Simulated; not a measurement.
**Single-point calculation of TiSb$_{2}$**

TiSb$_{2}$ (6 atoms in the cell), computed with DFT PBEsol, scalar-relativistic, plane waves, PAW, no spin polarisation.

The structure derives from an entry of the Crystallography Open Database. It belongs to a series of runs on one base structure; here: bands on a fine mesh, Fermi surface. Figures and captions count atoms from 1; the log counts them from 0 in places.

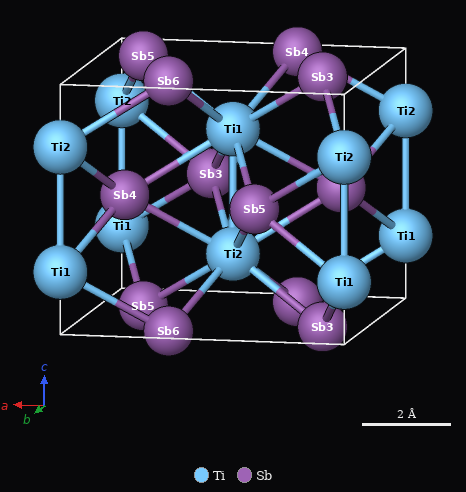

*The input geometry (ball-and-stick view of the cell 2 times as large as that of the calculation, set on its symmetry axes, seen at an oblique angle; atoms are numbered from 1 in the order of the input).*

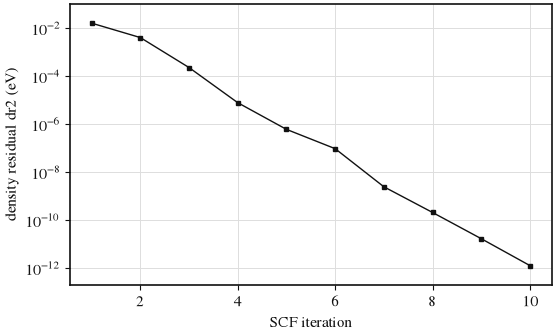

*Convergence of the self-consistent field: density residual dr2 against the SCF iteration.*

The residual falls at every step.

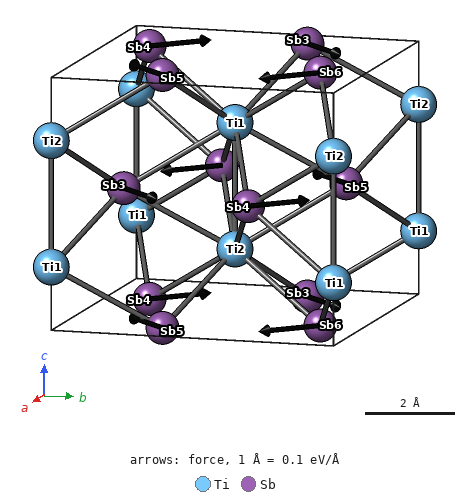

*Forces on the atoms as black arrows (ball-and-stick view of the cell 2 times as large as that of the calculation, set on its symmetry axes, seen slightly off an axis; atoms are numbered from 1 in the order of the input).*

The largest act on all 4 Sb atoms (0.16 eV/Å). The geometry is not a stationary point of this energy.

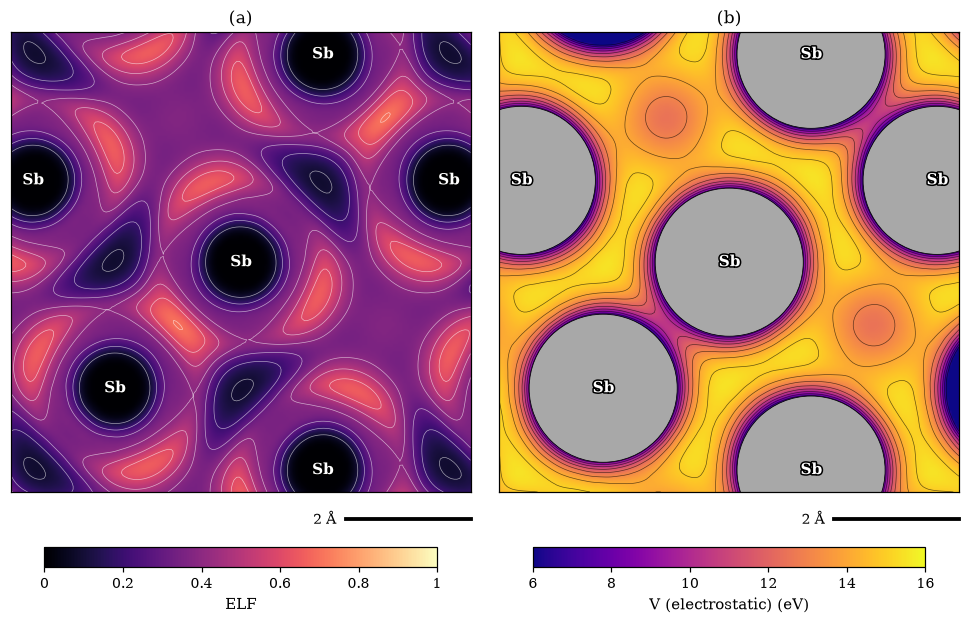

*(a) electron localisation function; (b) electrostatic potential (local pseudopotential plus Hartree) felt by an electron on the (001) plane of the conventional cell. Grey discs, where drawn, cover atomic cores.*

Sb–Sb (2.85 Å): the ELF peaks at about 0.70 between the atoms. Outside the cores the potential energy rises away from the atoms and is highest about 1.9 Å from the nearest atoms; outside the discs it spans about 9 eV, and its zero is arbitrary. The fields are those of the smooth PAW valence density.

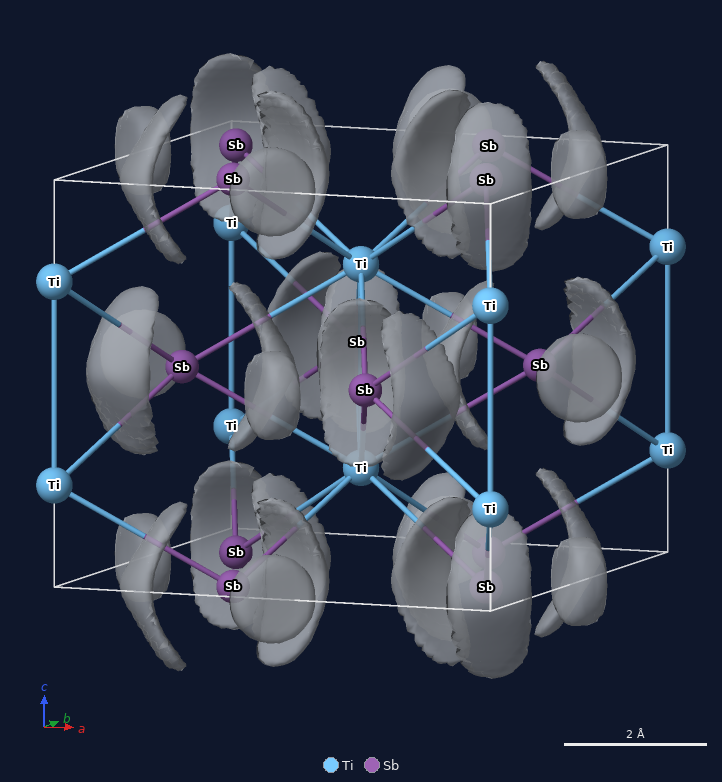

*Isosurface of the ELF at 0.55 (grey), seen slightly off an axis. Core shells and regions of very low density are left out. Sticks mark near contacts. The outline is the cell set on symmetry axes.*

Profiles from the grid: Sb–Sb (2.85 Å): the ELF peaks at about 0.70 between the atoms. Ti–Ti (2.90 Å): the ELF is about 0.35 at the midpoint; no localised pair between them.

The input and output of the run follow.

The input:
```yaml
crystal:
  lattice:
    - [-3.326400079, 3.326400079, 2.903550069]
    - [3.326400079, -3.326400079, 2.903550069]
    - [3.326400079, 3.326400079, -2.903550069]
  atoms:
    - { symbol: Ti, position: [0.25, 0.25, 0.0] }
    - { symbol: Ti, position: [0.75, 0.75, 0.0] }
    - { symbol: Sb, position: [0.65159, 0.15159, 0.80318] }
    - { symbol: Sb, position: [0.15159, 0.34841, 0.5] }
    - { symbol: Sb, position: [0.34841, 0.84841, 0.19682] }
    - { symbol: Sb, position: [0.84841, 0.65159, 0.5] }
basis:
  ecutwfc: 420
  ecutrho_ratio: 4
kpoints:
  mp_grid: { grid: [6, 6, 6] }
hamiltonian:
  xc: pbesol
scf:
  occupations: { method: gaussian, width: 0.05 }
output:
  forces: true
  stress: true
  eigenvalues: true
  eigenstates:
    nscf_kmesh: { grid: [10, 10, 10] }
    de_dk: true
    e_range: [-2.5, 2.5]
  write_density: true
  write_potential: true
  elf: true
  volumetric_format: npy
```

Run as:
```bash
dft run input.yaml --threads 8 --pin off --max-ram 15360MiB --backend cpu --events-out ev --progress --plain --runs-dir out
```

Log:
```
Engine: dft, aarch64-unknown-linux-gnu
Pseudopotentials: kind: paw
Pseudopotential: Ti, paw, valence charge 12, recommended cutoff 420 eV (normal), Ti.paw
Pseudopotential: Sb, paw, valence charge 15, recommended cutoff 420 eV (normal), Sb.paw
Functional definition: PBEsol
  exchange = pbesol_x
  correlation = pbesol_c
Crystal: 6 atoms, lattice volume = 128.510 Å³
Basis set: ecut = 420 eV, 2513 PW (Γ), exchange–correlation on 80×80×80 points (8 copies of the dense FFT grid, shifted against one another)
Bands: 51, of which v1, the nominal top of the filled ones, is band 42 counted from 1 (41 counted from 0)
Symmetry: 16 space group operations
Space group: I4/mcm (ITA 140), of the structure as read, at distance tolerance 5.0e-5 Å
k-points: 30 of 216
Non-local potential: Ti, projectors of the file, l = 0: 3, l = 1: 2, l = 2: 3, l = 3: 1
Non-local potential: Sb, projectors of the file, l = 0: 2, l = 1: 2, l = 2: 2, l = 3: 2
PAW form: soft (Blöchl's): semilocal exchange-correlation on the pseudo side does not see the compensation charge
PAW frozen core: Ti, regenerated for the run's functional, and the local potential with it (the file was generated under x = pbe(κ = 0.804, μ = 0.2195149727645171), c = pbe(β = 0.06672455060314922))
PAW frozen core: Sb, regenerated for the run's functional, and the local potential with it (the file was generated under x = pbe(κ = 0.804, μ = 0.2195149727645171), c = pbe(β = 0.06672455060314922))
PAW one-centre angular grid: Ti, 590 points (default); XC on 64 Gauss nodes
PAW one-centre angular grid: Sb, 590 points (default); XC on 64 Gauss nodes
Initial density: superposition of atomic densities (neutral atoms: chi_scale 0, normalization atom), corrected by the library's trained network
Initial wavefunctions: pseudopotential atomic-orbital guess
Functional: x = pbesol(κ = 0.804, μ = 0.12345679012345678), c = pbesol(β = 0.046)
SCF iter   1: F=—  HF=-30582.921513 eV  |F-HF|=—  |Δ(HF+E_count)|=         —  Δρ=5.05e-3  dr2=1.65e-2  ethr=1.77e-3  ⟨swp⟩=7.7  Hψ=6944  notcnv=0
preconditioner: auto → Kerker (q_TF=auto, 2.542 Å⁻¹)  [metal: Δε(μ)=0.017 eV  Ē_g=6.373 eV  σ=0.050 eV  W_gap=0.18  n_scr=34 (ndim 8)  ℏωp=17.3 eV  f_vac=0.000  D(μ)=3.08/eV (n_scr^D=16)]
SCF iter   2: F=—  HF=-30582.918272 eV  |F-HF|=—  |Δ(HF+E_count)|=   3.24e-3  Δρ=2.55e-3  dr2=4.14e-3  ethr=1.97e-5  ⟨swp⟩=3.0  Hψ=3168  notcnv=0  defer=87
SCF iter   3: F=—  HF=-30582.918015 eV  |F-HF|=—  |Δ(HF+E_count)|=   2.57e-4  Δρ=4.86e-4  dr2=2.33e-4  ethr=4.93e-6  ⟨swp⟩=2.1  Hψ=2703  notcnv=0  defer=87
SCF iter   4: F=—  HF=-30582.918005 eV  |F-HF|=—  |Δ(HF+E_count)|=   1.02e-5  Δρ=6.89e-5  dr2=8.00e-6  ethr=2.77e-7  ⟨swp⟩=2.0  Hψ=1782  notcnv=0  defer=87
SCF iter   5: F=—  HF=-30582.918003 eV  |F-HF|=—  |Δ(HF+E_count)|=   1.59e-6  Δρ=2.12e-5  dr2=6.19e-7  ethr=9.52e-9  ⟨swp⟩=2.0  Hψ=2604  notcnv=0  defer=87
SCF iter   6: F=—  HF=-30582.918004 eV  |F-HF|=—  |Δ(HF+E_count)|=   3.48e-7  Δρ=6.33e-6  dr2=9.71e-8  ethr=7.36e-10  ⟨swp⟩=2.0  Hψ=2661  notcnv=0  defer=87
SCF iter   7: F=—  HF=-30582.918004 eV  |F-HF|=—  |Δ(HF+E_count)|=   2.04e-8  Δρ=1.37e-6  dr2=2.51e-9  ethr=1.16e-10  ⟨swp⟩=2.0  Hψ=1829  notcnv=0  defer=87
SCF iter   8: F=—  HF=-30582.918004 eV  |F-HF|=—  |Δ(HF+E_count)|=  7.20e-10  Δρ=4.22e-7  dr2=2.13e-10  ethr=2.99e-12  ⟨swp⟩=2.0  Hψ=2444  notcnv=0  defer=87
SCF iter   9: F=—  HF=-30582.918004 eV  |F-HF|=—  |Δ(HF+E_count)|=  3.64e-11  Δρ=1.07e-7  dr2=1.72e-11  ethr=1.00e-12  ⟨swp⟩=3.0  Hψ=2521  notcnv=0  defer=87
SCF iter  10: F=-30582.918004 eV  HF=-30582.918004 eV  |F-HF|=3.64e-12  |Δ(HF+E_count)|=  3.64e-12  Δρ=2.92e-8  dr2=1.30e-12  ethr=1.00e-12  ⟨swp⟩=10.0  Hψ=7216  notcnv=0
SCF 1 converged in 10 iterations: F = -30582.918004 eV  dr2 = 1.30e-12
  greatest PAW one-centre occupation: 0.999 electrons in one spin orbital (limit 2), on the Ti atom at site 1 (counted from 0), in its partial waves of l = 0
NSCF: frozen V_eff on 102 k-points
SCF converged after 10 iterations
Free energy (F): -30582.918004 eV
Harris-Foulkes:  -30582.918004 eV  (|F-HF|=3.64e-12)
Internal energy: -30582.914014 eV  (E = F + TS)
E sigma→0 (E₀):  -30582.916009 eV
Entropy (-TS):   -0.003989 eV (-0.665 meV/atom)
Fermi energy:    13.554752 eV
--- Per-component energies (eV) ---
  E_band       = -769.883839
  E_kinetic    = 1382.310158
  E_local      = -7020.718416  (includes V_loc(G=0)·N_el)
  E_nonlocal   = 1481.213733
  E_hartree    = 3175.230114
  E_xc         = -747.705784
  E_vxc        = -635.539975  (∫ρ·V_xc dr)
  E_paw        = -20049.668545  (= ΣΔE_a)
  E_vpaw       = -2327.609849  (= ΣTr[D̂ρ^β])
  E_aug_tail   = 0.000223  (compensation charges beyond the density's cutoff)
  E_ewald      = -8805.181694
  E_core_change = 1.606197  (= ΣΔE_core)
  E_smearing   = -0.003989  (= −TS)
  E_closure    = 0.000000  (closes the sum)
  Σ components = -30582.918004   (vs F -30582.918004, Δ=0.00e0)
--- Forces (eV/Å), atoms counted from 1 ---
  atom   1  Ti     0.00000000     0.00000000     0.00000000
  atom   2  Ti     0.00000000     0.00000000     0.00000000
  atom   3  Sb     0.11263500     0.11263500     0.00000000
  atom   4  Sb    -0.11263500     0.11263500     0.00000000
  atom   5  Sb    -0.11263500    -0.11263500     0.00000000
  atom   6  Sb     0.11263500    -0.11263500    -0.00000000
  max |Σ_I F_I| component: 4.16e-17 eV/Å
--- Stress (GPa, compression-positive) ---
       -1.375548       0.000000       0.000000
        0.000000      -1.375548      -0.000000
        0.000000      -0.000000      -2.830058
  P = ⅓ Tr σ = -1.8604 GPa (-18.604 kbar)
--- Band table (eV; the first three rows and the last of 30) ---
  k-point 0: bands = ["-43.1745", "-43.1317", "-19.6830", "-19.6044", "-19.6044", "-19.5600", "-19.5600", "-19.3095", "-15.4572", "-15.4512", "-15.4014", "-15.3559", "-15.3559", "-15.3549", "-15.3506", "-15.3506", "-15.3328", "-15.3075", "-15.3010", "-15.3010", "-15.2964", "-15.2953", "-15.2953", "-15.2933", "-15.2869", "-15.2678", "-15.2477", "-15.2477", "0.8035", "4.8093", "5.7713", "5.7713", "8.7866", "9.5322", "9.5322", "9.9003", "10.0176", "10.6248", "10.6248", "11.1119", "11.9806", "12.7378", "13.9765", "14.4058", "15.0495", "15.0495", "15.3454", "15.3454", "15.4987", "16.0483", "17.3230"]
  k-point 1: bands = ["-43.1745", "-43.1317", "-19.6835", "-19.6053", "-19.6040", "-19.5607", "-19.5598", "-19.3097", "-15.4589", "-15.4524", "-15.4059", "-15.3645", "-15.3545", "-15.3541", "-15.3512", "-15.3377", "-15.3296", "-15.3094", "-15.3026", "-15.2999", "-15.2992", "-15.2931", "-15.2925", "-15.2918", "-15.2859", "-15.2723", "-15.2480", "-15.2456", "0.9817", "4.6143", "5.2730", "5.7964", "8.9647", "9.2971", "9.4831", "9.6079", "10.3106", "11.0788", "11.2344", "11.3742", "11.8003", "12.5617", "14.2656", "14.7687", "14.8151", "15.1856", "15.2632", "15.3547", "15.6218", "16.0327", "16.8674"]
  k-point 2: bands = ["-43.1745", "-43.1317", "-19.6843", "-19.6071", "-19.6033", "-19.5620", "-19.5592", "-19.3103", "-15.4625", "-15.4530", "-15.4142", "-15.3693", "-15.3541", "-15.3524", "-15.3522", "-15.3277", "-15.3221", "-15.3113", "-15.3067", "-15.3002", "-15.2965", "-15.2952", "-15.2877", "-15.2842", "-15.2842", "-15.2799", "-15.2487", "-15.2439", "1.4769", "3.9241", "4.5891", "5.8474", "9.0092", "9.2987", "9.7963", "9.8470", "10.3189", "11.0201", "11.4244", "11.6856", "12.3885", "12.6660", "14.2935", "14.4409", "14.8419", "15.3558", "15.5439", "15.9199", "15.9375", "16.1078", "16.6439"]
  k-point 29: bands = ["-43.1743", "-43.1317", "-19.6863", "-19.6065", "-19.6065", "-19.5615", "-19.5615", "-19.3116", "-15.4676", "-15.4611", "-15.4253", "-15.3988", "-15.3452", "-15.3452", "-15.3283", "-15.3283", "-15.3120", "-15.3116", "-15.3116", "-15.2982", "-15.2953", "-15.2953", "-15.2801", "-15.2791", "-15.2786", "-15.2746", "-15.2507", "-15.2507", "3.0738", "3.9193", "3.9193", "3.9676", "7.4398", "7.8295", "10.3607", "10.3607", "11.1039", "11.6217", "12.8005", "13.0934", "13.1638", "14.1465", "14.1465", "14.2390", "14.3733", "15.5196", "15.5196", "15.8674", "15.8674", "16.1732", "17.0509"]
--- Fermi surface from the table of eigenstates, both spin states counted (twice the sheets' area in a run without spin) ---
  How far the three rows differ hints at the mesh's error and does not bound it.
  reading                E - E_F (eV)   area (Å⁻²)  resistivity times mean free path along x, y, z (Ω·m²), under one mean free path over the surface
  by tetrahedra                0.0683        2.852  1.0956e-14  1.0956e-14  1.0275e-14
  by the states' slopes        0.0376        4.687  9.1380e-15  9.1380e-15  4.1477e-15
  on every second point  not read: too many states lie on no surface: in a pocket smaller than a cell of output.eigenstates.nscf_kmesh (a denser mesh reads it), or on a band that is flat from point to point
```

Summary:

- outcome: converged
- space group (tolerance 0.01 Å): I4/mcm (140)
- electrons treated: 84
- free energy: −30582.9180 eV
- Fermi energy: 13.555 eV
- gap on the k-point mesh: none (metallic)
- pressure: −1.86 GPa
- largest force (length of the vector): 0.159 eV/Å
- hardware: 8 threads of Arm Neoverse V2, 24 GiB of memory available, shared host
- wall time: 4.6 s (CPU time 34 s)
- peak memory: 0.83 GiB
